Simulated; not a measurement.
SiH₄: geometry relaxation

SiH₄, computed with RKS PBE0-D4/def2-TZVP.

Figures and captions count atoms from 1; the log counts them from 0 in places.

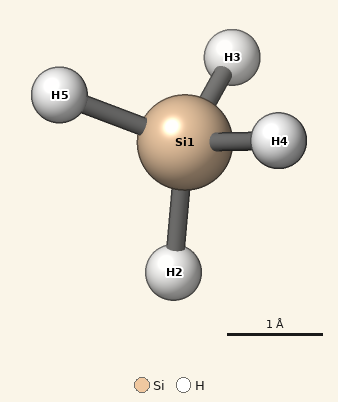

*The structure as given in the input (ball-and-stick view, seen at a tilt; atoms are numbered from 1 in the order of the input).*

Input
```yaml
crystal:
  periodic: [false, false, false]
  atoms:
    - {symbol: Si, position_ang: [0.333786, 0.239152, 1.884615]}
    - {symbol: H, position_ang: [-0.788870, 0.991242, 1.267815]}
    - {symbol: H, position_ang: [0.619956, 0.861156, 3.207984]}
    - {symbol: H, position_ang: [1.553173, 0.344407, 1.048392]}
    - {symbol: H, position_ang: [-0.045675, -1.176186, 2.109627]}
basis:
  gaussian: {orbitals: def2-TZVP}
hamiltonian: {xc: pbe0, dispersion: d4}
relax: {f_tol: 0.005, max_steps: 200}
```

Launch command:
```bash
dft run in.yaml --threads 4 --pin off --events-out ev --progress --plain --max-ram 9574MiB
```

Output
```
Functional definition: PBE0
  name "PBE0"
  cite "Adamo & Barone, J. Chem. Phys. 110, 6158 (1999) doi:10.1063/1.478522"
  cite "Perdew, Burke & Ernzerhof, Phys. Rev. Lett. 77, 3865 (1996) doi:10.1103/PhysRevLett.77.3865"
  parent pbe
  parameter a = 0.25
  parameter kappa = 0.804
  parameter beta = 0.06672455060314922
  exchange = (1 - a)*pbe_x(kappa = kappa, mu = beta*pi^2/3) + a*exact_x
  correlation = pbe_c(beta = beta)
444 factors; their error is unknown
mean field evaluation 1: about -7938.7811 eV, gradient 8.5e0 eV
mean field evaluation 2: about -7939.0008 eV, gradient 3.9e0 eV
mean field evaluation 4: about -7939.0458 eV, gradient 8.1e-2 eV
mean field evaluation 8: about -7939.0792 eV, gradient 9.5e-4 eV
mean field -7939.07923195 eV, -291.7557804728 hartree, gradient 1.7e-5 eV, S^2 0.000000; 0 other end points of the search recorded, 0 dependent functions left out
the calculation of the forces begins
reference -7939.07925866 eV, -291.7557814545 hartree; 9, 9 occupied and 52, 52 virtual orbitals, 444 factors
relax step   1: F+E_penalty+E_count = -7939.11381471 eV  Δ(F+E_penalty+E_count) = +0.000e0 eV  max|allowed force component| = 3.090e-1 eV/Å  Δτ_max = 0.0000 Å  (18 SCF iters, accepted)
these checks for a lower state are left out or cut short: starts, cluster_reference, orbital_swaps, neighbouring_geometries, increment
444 factors; their error is unknown
mean field evaluation 16: about -7939.0850 eV, gradient 3.0e-5 eV
mean field -7939.08499575 eV, -291.7559922888 hartree, gradient 3.0e-5 eV, S^2 0.000000; 0 other end points of the search recorded, 0 dependent functions left out
the calculation of the forces begins
reference -7939.08502245 eV, -291.7559932698 hartree; 9, 9 occupied and 52, 52 virtual orbitals, 444 factors
relax step   2: F+E_penalty+E_count = -7939.11957820 eV  Δ(F+E_penalty+E_count) = -5.763e-3 eV  max|allowed force component| = 4.720e-2 eV/Å  Δτ_max = 0.0273 Å  (19 SCF iters, accepted)
these checks for a lower state are left out or cut short: starts, cluster_reference, orbital_swaps, neighbouring_geometries, increment
444 factors; their error is unknown
mean field -7939.08469220 eV, -291.7559811336 hartree, gradient 2.9e-5 eV, S^2 0.000000; 0 other end points of the search recorded, 0 dependent functions left out
the calculation of the forces begins
reference -7939.08471888 eV, -291.7559821141 hartree; 9, 9 occupied and 52, 52 virtual orbitals, 444 factors
relax step   3: F+E_penalty+E_count = -7939.11926725 eV  Δ(F+E_penalty+E_count) = +3.109e-4 eV  max|allowed force component| = 7.818e-2 eV/Å  Δτ_max = 0.0111 Å  (20 SCF iters, rejected (line search))
these checks for a lower state are left out or cut short: starts, cluster_reference, orbital_swaps, neighbouring_geometries, increment
444 factors; their error is unknown
mean field -7939.08537393 eV, -291.7560061865 hartree, gradient 1.7e-5 eV, S^2 0.000000; 0 other end points of the search recorded, 0 dependent functions left out
the calculation of the forces begins
reference -7939.08540062 eV, -291.7560071676 hartree; 9, 9 occupied and 52, 52 virtual orbitals, 444 factors
relax step   4: F+E_penalty+E_count = -7939.11995542 eV  Δ(F+E_penalty+E_count) = -3.772e-4 eV  max|allowed force component| = 8.699e-3 eV/Å  Δτ_max = 0.0054 Å  (17 SCF iters, accepted)
these checks for a lower state are left out or cut short: starts, cluster_reference, orbital_swaps, neighbouring_geometries, increment
444 factors; their error is unknown
mean field -7939.08539415 eV, -291.7560069295 hartree, gradient 5.0e-5 eV, S^2 0.000000; 0 other end points of the search recorded, 0 dependent functions left out
the calculation of the forces begins
reference -7939.08542085 eV, -291.7560079107 hartree; 9, 9 occupied and 52, 52 virtual orbitals, 444 factors
relax step   5: F+E_penalty+E_count = -7939.11997557 eV  Δ(F+E_penalty+E_count) = -2.015e-5 eV  max|allowed force component| = 1.441e-4 eV/Å  Δτ_max = 0.0015 Å  (14 SCF iters, accepted)
444 factors; their error is unknown
mean field evaluation 32: about -7939.0521 eV, gradient 7.3e-2 eV
```

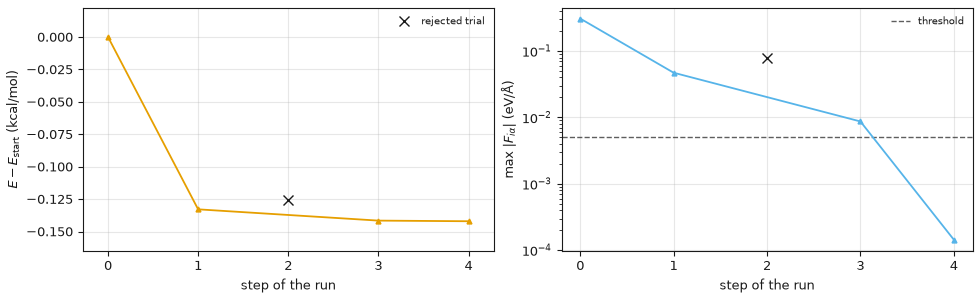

*Progress of the relaxation, step by step (the first geometry is step 0 here and step 1 in the log).*

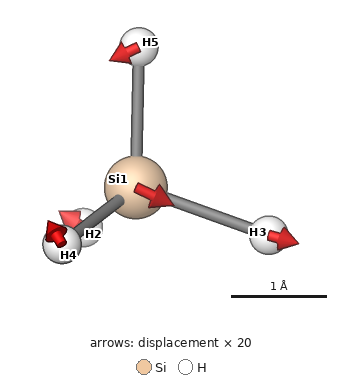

*The starting structure with the displacements as red arrows, magnified 20 times (ball-and-stick view, seen at an oblique angle). The two geometries are laid on each other by the best rigid fit.*

Si1 moves most after the best rigid fit: 0.023 Å. Largest moves by element: Si 0.023 Å, H 0.018 Å. The energy falls by 0.14 kcal/mol in 4 geometry steps. Largest force component: 0.31 eV/Å at the start, 0.00014 eV/Å at the end. The line search rejected the trial step at point 2 (counted from 0) and went back. (Atoms are counted from 1 in the order of the input.)

```
mean field -7939.08539415 eV, -291.7560069295 hartree, gradient 5.0e-5 eV, S^2 0.000000; 1 other end points of the search recorded, 0 dependent functions left out
the calculation of the forces begins
reference -7939.08542085 eV, -291.7560079107 hartree; 9, 9 occupied and 52, 52 virtual orbitals, 444 factors
Total energy: -7939.12000227 eV, -291.7572787545 hartree
Atom 0 at     0.334469     0.251959     1.903687 Å, force     0.000144    -0.000110     0.000021 eV/Å
Atom 1 at    -0.786235     0.979196     1.255940 Å, force    -0.000086     0.000066    -0.000031 eV/Å
Atom 2 at     0.625889     0.866241     3.223602 Å, force    -0.000022     0.000021     0.000002 eV/Å
Atom 3 at     1.541108     0.333905     1.042432 Å, force    -0.000023     0.000011     0.000007 eV/Å
Atom 4 at    -0.042861    -1.171529     2.092772 Å, force    -0.000014     0.000012     0.000001 eV/Å
Dipole moment:    -0.000006     0.000004    -0.000001 e Å
```

Trajectory as extended XYZ (Å, eV, eV/Å), 5 frames, from step=1 to step=5
```
5
Properties=species:S:1:pos:R:3:forces:R:3 step=1 energy=-7939.11381
Si    0.3338    0.2392    1.8846   -0.0061   0.2210   0.3090
H    -0.7889    0.9912    1.2678    0.0142  -0.0740  -0.0790
H     0.6200    0.8612    3.2080    0.0051  -0.0413  -0.0530
H     1.5532    0.3444    1.0484   -0.0130  -0.0617  -0.0825
H    -0.0457   -1.1762    2.1096   -0.0002  -0.0441  -0.0945
5
Properties=species:S:1:pos:R:3:forces:R:3 step=2 energy=-7939.11958
Si    0.3349    0.2541    1.9074   -0.0117   0.0003  -0.0145
H    -0.7860    0.9760    1.2520    0.0096   0.0098   0.0274
H     0.6282    0.8683    3.2298   -0.0144  -0.0179  -0.0472
H     1.5376    0.3314    1.0409    0.0188   0.0140   0.0098
H    -0.0423   -1.1700    2.0883   -0.0023  -0.0060   0.0245
5
Properties=species:S:1:pos:R:3:forces:R:3 step=3 energy=-7939.11927 accepted=F
Si    0.3345    0.2520    1.9038    0.0000  -0.0004  -0.0006
H    -0.7829    0.9770    1.2578   -0.0617   0.0402  -0.0353
H     0.6250    0.8645    3.2198    0.0160   0.0335   0.0720
H     1.5375    0.3336    1.0449    0.0666   0.0049  -0.0470
H    -0.0417   -1.1673    2.0921   -0.0209  -0.0782   0.0109
5
Properties=species:S:1:pos:R:3:forces:R:3 step=4 energy=-7939.11996
Si    0.3346    0.2525    1.9046   -0.0014  -0.0015  -0.0039
H    -0.7861    0.9784    1.2551    0.0000   0.0038   0.0052
H     0.6264    0.8666    3.2249   -0.0030  -0.0030  -0.0087
H     1.5402    0.3334    1.0421    0.0051   0.0032   0.0017
H    -0.0428   -1.1711    2.0917   -0.0008  -0.0025   0.0058
5
Properties=species:S:1:pos:R:3:forces:R:3 step=5 energy=-7939.11998
Si    0.3345    0.2520    1.9037    0.0001  -0.0001   0.0000
H    -0.7862    0.9792    1.2559   -0.0001   0.0001   0.0000
H     0.6259    0.8662    3.2236    0.0000   0.0000   0.0000
H     1.5411    0.3339    1.0424    0.0000   0.0000   0.0000
H    -0.0429   -1.1715    2.0928    0.0000   0.0000   0.0000
```

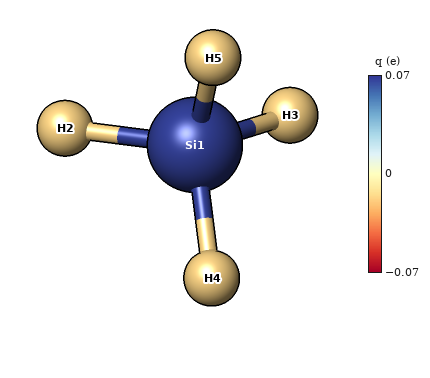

*Mulliken charges, as the colour of each atom (ball-and-stick view, seen at a tilt; atoms are numbered from 1 in the order of the input; Mulliken charges depend strongly on the basis).*

By element: Si +0.07 and H −0.02 e.

Summary

```json
{"quantity": "outcome", "value": "converged"}
{"quantity": "total energy", "value": "−7939.1200 eV"}
{"quantity": "mean-field energy", "value": "−7939.0854 eV"}
{"quantity": "dispersion energy", "value": "−0.0346 eV"}
{"quantity": "SCF solution under orbital rotations", "value": "stable"}
{"quantity": "largest force (length of the vector) at the end", "value": "under 0.001 eV/Å"}
{"quantity": "dipole moment", "value": "0.00 D"}
{"quantity": "hardware", "value": "4 threads of Intel Xeon @ 2.50GHz, 15 GiB of memory available, shared host"}
{"quantity": "wall time", "value": "1.8 s (CPU time 5.2 s)"}
{"quantity": "peak memory", "value": "0.57 GiB"}
```
